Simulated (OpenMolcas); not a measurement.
**CO (SMILES [C-]#[O+]) at SCAN/ANO-S-VDZP (Cholesky decomposition)**

What is the vertical electron affinity of CO at SCAN/ANO-S-VDZP (Cholesky decomposition)? 

Program for the calculation: OpenMolcas 26.06.

**The experiment to reproduce.**

From NIST CCCBDB, for the gas: dipole moment 0.11 D.

The results are compared with them further down.

### Step 1. Starting point

CO has 2 atoms, charge 0, and is taken as a singlet. SMILES: `[C-]#[O+]`. The coordinates come from a PBE0-D4/def2-TZVP relaxation.

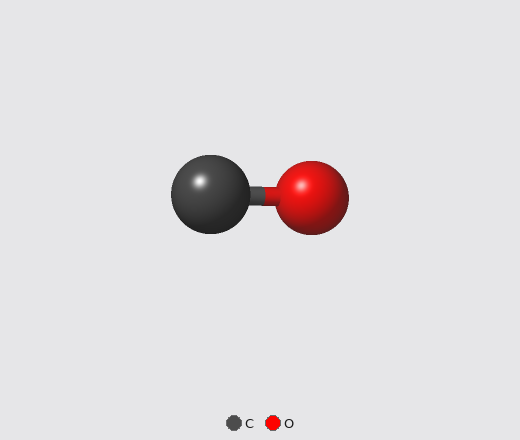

The structure, seen from a chosen angle (carbon dark grey, oxygen red).

### Step 2. The energy at SCAN/ANO-S-VDZP (Cholesky decomposition)

job.inp

```
* CO Kohn-Sham DFT
&GATEWAY
Coord
2
bohr
C      0.90687957    -0.29309652     0.46714030
O     -0.90687957     0.29309652    -0.46714030
Basis=ANO-S-VDZP
Group=NoSym
&SEWARD
High
&SCF
KSDFT=2
1.0 MGGA_X_SCAN
1.0 MGGA_C_SCAN
PrOrbitals=0
```

Launch:

```sh
export MOLCAS_MEM=1860
pymolcas job.inp > job.log
```

The log of the run:

```text
--- Start Module: gateway ---
[...]
--- Stop Module: gateway /rc=_RC_ALL_IS_WELL_ ---
--- Start Module: seward ---
[...]
      Basis functions           28
--- Stop Module: seward /rc=_RC_ALL_IS_WELL_ ---
--- Start Module: scf ---
[...]
       Convergence after  11 Iterations
[...]
::    Total KS-DFT energy                            -113.2902136580
[...]
      Total spin, S                                     0.0000000000
[...]
      Total electronic charge=   14.000000
      Total            charge=   -0.000000
[...]
      Dipole Moment (debye):
      Origin of the operator (angstrom)=   -0.0685    0.0221   -0.0353
                   X= -1.5040E-01               Y=  4.8608E-02               Z= -7.7472E-02           Total=  1.7603E-01
      Quadrupole Moment (debye*angstrom):
[...]
--- Stop Module: scf /rc=_RC_ALL_IS_WELL_ ---
[...]
```

Wall time 2.2 s (1 thread of Arm Neoverse V2, shared host); peak memory 0.081 GiB.

### Step 3. The doublet anion

job.inp

```
>>> EXPORT MOLCAS_PRINT=2
&gateway
coord
2
bohr
C      0.90687957    -0.29309652     0.46714030
O     -0.90687957     0.29309652    -0.46714030
basis=ANO-S-VDZP
group=NoSym
&seward
high
&scf
uhf
charge=-1
spin=2
ksdft=2
1.0 MGGA_X_SCAN
1.0 MGGA_C_SCAN
prorbitals=0
```

Launch:

```sh
export MOLCAS_MEM=1860
pymolcas job.inp > job.log
```

The log of the run:

```text
--- Start Module: gateway ---
[...]
--- Stop Module: gateway /rc=_RC_ALL_IS_WELL_ ---
--- Start Module: seward ---
[...]
      Basis functions           28
--- Stop Module: seward /rc=_RC_ALL_IS_WELL_ ---
--- Start Module: scf ---
[...]
       Convergence after  35 Iterations
[...]
::    Total KS-DFT energy                            -113.2216883229
[...]
      Total spin, S                                     0.5012710530
[...]
      Total electronic charge=   15.000000
      Total            charge=   -1.000000
[...]
      Dipole Moment (debye):
      Origin of the operator (angstrom)=   -0.0685    0.0221   -0.0353
                   X= -2.5073E+00               Y=  8.1033E-01               Z= -1.2915E+00           Total=  2.9344E+00
      Center of Charge (angstrom)
[...]
--- Stop Module: scf /rc=_RC_ALL_IS_WELL_ ---
[...]
```

Run time: 5.4 s. Hardware: 1 thread of Arm Neoverse V2, shared host; peak memory 0.081 GiB.

### Step 4. What came out

Level: SCAN/ANO-S-VDZP (Cholesky decomposition).

| quantity | value |
| --- | --- |
| singlet CO: total energy | -113.29021 Eh |
| singlet CO: dipole moment | 0.18 D |
| singlet CO: HOMO energy | -9.55 eV |
| singlet CO: LUMO energy | -1.68 eV |
| singlet CO: HOMO–LUMO gap | 7.86 eV |
| doublet anion: total energy | -113.22169 Eh |
| doublet anion: HOMO energy (highest over α and β) | 5.27 eV |
| doublet anion: LUMO energy (lowest over α and β) | 5.98 eV |
| doublet anion: ⟨S²⟩ | 0.753 |
| vertical electron affinity (to the doublet anion) | -1.865 eV |

In words: This program's gradients are faulty for this kind of reference, so any forces in the log (doublet anion) can't be trusted; the energy can. The anion lies 1.86 eV (43 kcal/mol) above the neutral: the electron isn't bound at this level, and such a value depends on the basis. Without diffuse functions anions come out too high. At SCAN/ANO-S-VDZP: Experiment gives 0.11 D for the dipole moment (NIST CCCBDB), so the computed value is 0.07 D (60 %) too high. The HOMO (doublet anion) lies at positive energy, 5.27 eV, as semi-local functionals often give for anions; only total energies tell whether the electron is bound.
